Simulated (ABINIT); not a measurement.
A series of runs on MgO (Fm-3m).

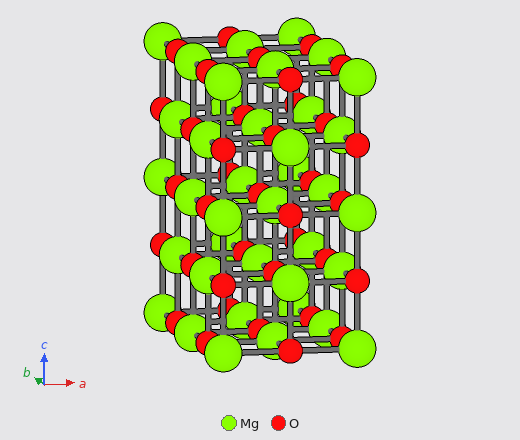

The structure (magnesium green, oxygen red). 1×2×2 conventional cells are drawn. Some periodic images of atoms are drawn too.

```xyz
2
Lattice="0.0000 2.0970 2.0970 2.0970 0.0000 2.0970 2.0970 2.0970 0.0000" Properties=species:S:1:pos:R:3 pbc="T T T"
Mg    0.0000    0.0000    0.0000
O     2.0970    2.0970    2.0970
```

The cell and positions are those that the Materials Project relaxed with its own functionals (PBE, PBE+U or r2SCAN), kept fixed.

One G0W0 run on LDA (6×6×6 mesh, 109 bands, screening to 244.9 eV, Godby-Needs plasmon pole) corrected all points of the mesh. The rows give the highest filled level at some of them and its correction, each set counted from its own valence top. Program: ABINIT 10.8.3.

```tsv
k point	LDA level (eV)	correction (eV)
(-0.333, 0.500, 0.167)	-1.71	-0.193
(-0.333, 0.333, 0.167)	-1.294	-0.157
(0.500, 0.167, 0.000)	-0.8559	-0.114
(0.333, 0.000, 0.000)	-0.5081	-0.075
(-0.167, 0.167, 0.000)	-0.3209	-0.052
Γ	0	0.000
```

Question: Fit the values against the LDA level by a straight line and predict the withheld point, (0.333, 0.333, 0.000) (LDA level = -1.076). How good is the prediction?

Least squares: the means are x = -0.7815 and y = -0.098 eV; Σ(x − x̄)(y − ȳ) = 0.2237 and Σ(x − x̄)² = 2.028, so the slope is 0.1103.

correction: -0.012 +0.1103 x eV, with an r.m.s. residual of 0.007 eV. It predicts -0.131 eV; the run gave -0.133 eV, a miss of −0.002 eV, 1 % of the range of the series. The prediction is good.

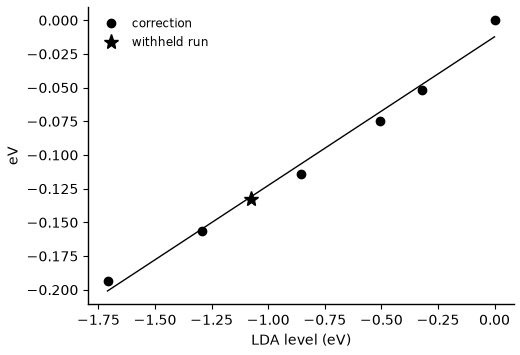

The fit and the withheld run.

A rigid shift has slope zero. Here the highest filled band is stretched by 11.0 %, and over these points the correction spans 0.19 eV.

Limits: not at the basis limit.

Measured cost of this study's runs, whether or not they are used above (ABINIT, LDA, MgO, 2 atoms, cutoff 38 Ha), all on 8 MPI ranks of Arm Neoverse V2, shared host:

| run | k-mesh | bands | screening cutoff | frequencies | wall time |
| --- | --- | --- | --- | --- | --- |
| SCF | 8×8×8 | – | – | – | 2.9 s |
| states at fixed density | 6×6×6 | 117 | – | – | 7.1 s |
| screening | 6×6×6 | 109 | 9 Ha | plasmon pole | 39 s |
| G0W0 self-energy | 6×6×6 | 109 | 9 Ha | plasmon pole | 3.7 min |

Each time is that of one step. Some steps read the files of earlier runs, which need not all be listed here.

[Paths, hosts, dates, memory and timing lines, banners, echoed tables and standing remarks are left out of the program output.]

[Logs are printed without paths, hosts, clocks, repeated set-up lines and the standing remarks that a program may print on its own settings, such as how far it seeks lower states.]

[Runs of the session that timed out or met a known fault of the program may be left out.]

[Hosts, paths, dates, database ids (printed as entryN), source tags and the programs' standing remarks are cut or masked in the printed files.]

[G0W0 gaps are taken among the corrected bands and points alone; a level outside them can change the order at an edge.]

[Where the unnamed code stands beside ABINIT at settings called matched, ABINIT's density can come from a denser mesh and the files from another edition; pairs whose starting gaps differed by over 0.03 eV were left out, so agreement reads better than it is.]
